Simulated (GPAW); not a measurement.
# Cost against accuracy in the optics of ZnS (Wurtzite-2H), part 2 of 2

Settings are changed, step by step, from a base run on ZnS (Wurtzite-2H). The cell comes from an older database entry, whose edges can differ from later determinations, mostly by under a per cent.

GPAW 26.7.0; DFT, PBE, plane-wave PAW (GPAW data sets), scalar-relativistic, RPA, optical limit.

So far, electronic dielectric constant ε∞, mean over x, y and z (by symmetry where fewer were run): step 4 (dielectric function, RPA) 5.63.

The database entry behind the starting cell differs from later determinations by our own check (about 0.4 % short), so it need not match the best structure at ambient conditions.

## 8. Broadening, 0.5 eV

Only the lines' width or shape changes, not the transitions.

This step: DFT, PBE, plane-wave PAW (GPAW data sets), scalar-relativistic, RPA, optical limit (GPAW 26.7.0).

File df.py:

```python
from gpaw.response.df import DielectricFunction

df = DielectricFunction('full.gpw', frequencies={'type': 'nonlinear', 'domega0': 0.03, 'omega2': 8},
                        ecut=30,
                        eta=0.5,
                        nbands=56,
                        txt='df.txt')
for direction in ['x']:
    df.get_dielectric_function(xc='RPA', direction=direction, filename=f'df_{direction}.csv')
```

Command:

```
$ OMP_NUM_THREADS=1 python df.py
```

Output:

```text
Using integrator: PointIntegrator
NonLinearFrequencyDescriptor(from 0.000 to 45.181 eV, 452 points)
Nonperiodic BCs:  [False False False]
Using integrator: PointIntegrator
NonLinearFrequencyDescriptor(from 0.000 to 45.181 eV, 452 points)
Nonperiodic BCs:  [False False False]

Calculating chi0 body with:
    Ground state adapter containing:
    Number of spins: 1
    Number of kpoints: 256
    Number of irreducible kpoints: 78
    Number of completely occupied states: 18
    Number of partially occupied states: 18

    Linear response parametrization:
    q_c: [0.0, 0.0, 0.0]
[...]
Calculating chi0 optical extensions with:
    Ground state adapter containing:
    Number of spins: 1
    Number of kpoints: 256
    Number of irreducible kpoints: 78
    Number of completely occupied states: 18
    Number of partially occupied states: 18

    Linear response parametrization:
    Number of frequency points: 452
    Planewave cutoff: 30.0
    Number of bands: 56
    Number of planewaves: 35
    Broadening (eta): 0.5
Integrating chi0 head and wings.

Symmetries of q_c:
    Direct symmetries (Uq -> q): 2
    Indirect symmetries (TUq -> q): 2
In total 4 allowed symmetries.

78 groups of equivalent kpoints. 69.53125% reduction.

Integral kind: spectral function wings
```

The job ended after 22 s (1 thread of Arm Neoverse V2, shared host; peak memory 0.26 GiB).

Numbers from this step:

| Property | Result |
| --- | --- |
| electronic dielectric constant ε∞ along x | 5.575 |
| centre of weight of the strongest loss peak in the window | 18.41 eV |

The Im ε has structure finer than the step of the table below, so its rows give means over 1 eV, whole bins alone (the curve runs from 0 to 28.4 eV). Peaks (eV: height): base run 3.2: 2.43, 3.9: 4.50, 4.8: 7.82, 5.4: 9.06, 5.9: 8.57, 7.0: 8.59; broadening, 0.5 eV 5.5: 6.75.

The runs together. Table of Im ε by photon energy; means over each step:

| photon energy (eV) | base run | broadening, 0.5 eV |
| --- | --- | --- |
| 1 | 0.0613 | 0.191 |
| 2 | 0.497 | 0.645 |
| 3 | 1.20 | 1.51 |
| 4 | 3.13 | 3.34 |
| 5 | 7.31 | 5.98 |
| 6 | 6.97 | 6.38 |
| 7 | 6.93 | 6.07 |
| 8 | 5.10 | 4.83 |
| 9 | 3.52 | 3.58 |
| 10 | 3.03 | 2.97 |
| 11 | 2.45 | 2.39 |
| 12 | 1.62 | 1.70 |
| 13 | 1.23 | 1.28 |
| 14 | 0.950 | 1.01 |
| 15 | 0.681 | 0.759 |
| 16 | 0.545 | 0.613 |
| 17 | 0.505 | 0.542 |
| 18 | 0.443 | 0.486 |
| 19 | 0.468 | 0.471 |
| 20 | 0.408 | 0.422 |
| 21 | 0.344 | 0.365 |
| 22 | 0.310 | 0.327 |
| 23 | 0.298 | 0.305 |
| 24 | 0.265 | 0.274 |
| 25 | 0.228 | 0.240 |
| 26 | 0.200 | 0.215 |
| 27 | 0.201 | 0.206 |

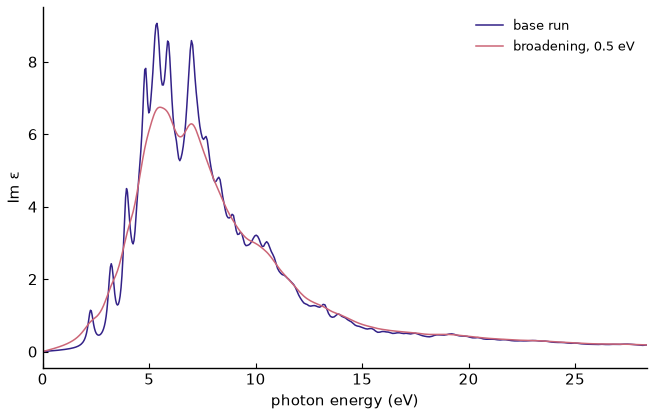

Im ε against photon energy.

ε∞ along x goes from 5.61 to 5.58 and the centre of weight of the strongest loss peak goes from 18.2 to 18.4 eV, at about the same cost with the bands' step included (this step alone took 22 s, against 22 s). The two runs hold different numbers of directions, so their times don't compare closely.

## 9. The ladder

Times include the step that made the bands; memory is that of the last step alone.

Times are for 1 thread of Arm Neoverse V2, shared host. The runs compared:

| no. | run | electronic dielectric constant ε∞ along x | centre of weight of the strongest loss peak in the window (eV) | time | memory (GiB) |
| --- | --- | --- | --- | --- | --- |
| 1 | dielectric function, RPA | 5.612 | 18.17 | 3.3 min | 0.26 |
| 2 | bootstrap kernel with scissors of 2 eV | 5.222 | 20.56 | 3.3 min | 0.26 |
| 3 | ALDA kernel | 5.769 | 18.69 | 3.3 min | 0.43 |
| 4 | long-range kernel, α = 0.1 with scissors of 1 eV | 5.095 | 19.54 | 3.3 min | 0.26 |
| 5 | broadening, 0.5 eV | 5.575 | 18.41 | 3.3 min | 0.26 |

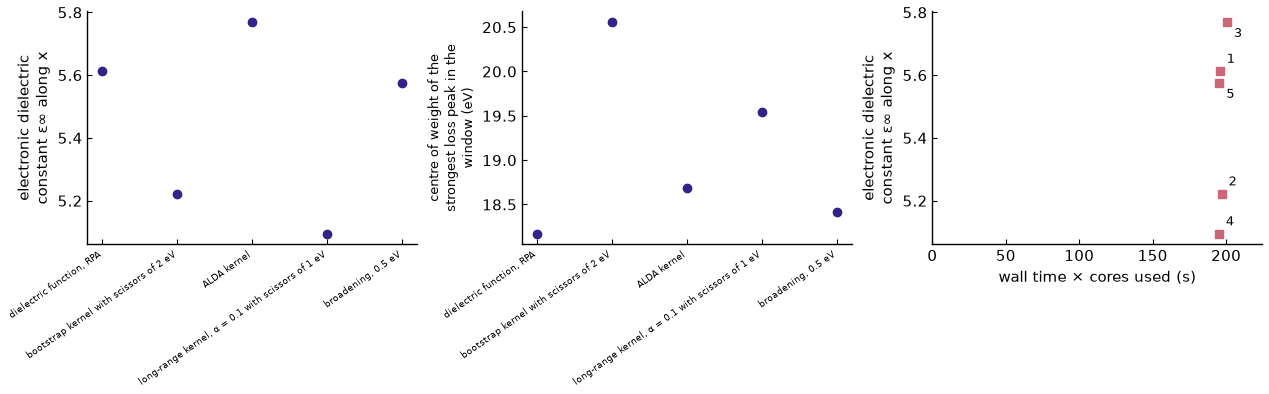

The series as plots; the last panel sets the first result against cost, with the runs numbered as in the table.

## 10. Summary of results

- electronic dielectric constant ε∞, mean over x, y and z (by symmetry where fewer were run) (RPA): 5.63
- centre of weight of the strongest loss peak in the window, first axis: 18.2 eV

What this shows: ε∞ moves most in “long-range kernel, α = 0.1 with scissors of 1 eV, E ∥ x” (-9 %), “bootstrap kernel with scissors of 2 eV, E ∥ x” (-7 %) and “ALDA kernel, E ∥ x” (+3 %). It changes by under 1 % in “broadening, 0.5 eV, E ∥ x”. On the mesh the gap is 2.24 eV and the least direct gap 2.24 eV. Across the runs of step 9 the electronic dielectric constant ε∞ along x runs from 5.09 (long-range kernel, α = 0.1 with scissors of 1 eV) to 5.77 (ALDA kernel). In the base spectrum excitons and phonon-assisted transitions are missing; PBE gaps are as a rule too small, which pulls the onset down and ε∞ up. Long-range and bootstrap kernels model the attraction of electron and hole only roughly. The curves end at 28 eV, about where the summed bands run out. The mesh misses the corner K of the hexagonal zone, so gaps read from it can be too wide where band edges lie there. In this version of GPAW the matrix elements of the optical limit are incomplete, which can lower ε − 1 by up to a tenth where first-row anions or d states rule, and shift it by more in d metals. In the base run the sum runs over mesh points 0.25 Å⁻¹ apart with no interpolation, so peaks are partly noise of the mesh and static values carry its error. Besides steps told in other documents, this task had 1 run with a known fault of program or setting; those not told in a step above aren't shown.

[Machine, clock and banner lines and Python warnings are left out of the logs.]

[Logs are printed without paths, hosts, clocks, repeated set-up lines and the standing remarks that a program may print on its own settings, such as how far it seeks lower states.]

[Hosts, paths, dates, database ids (printed as entryN), source tags and the programs' standing remarks are cut or masked in the printed files.]
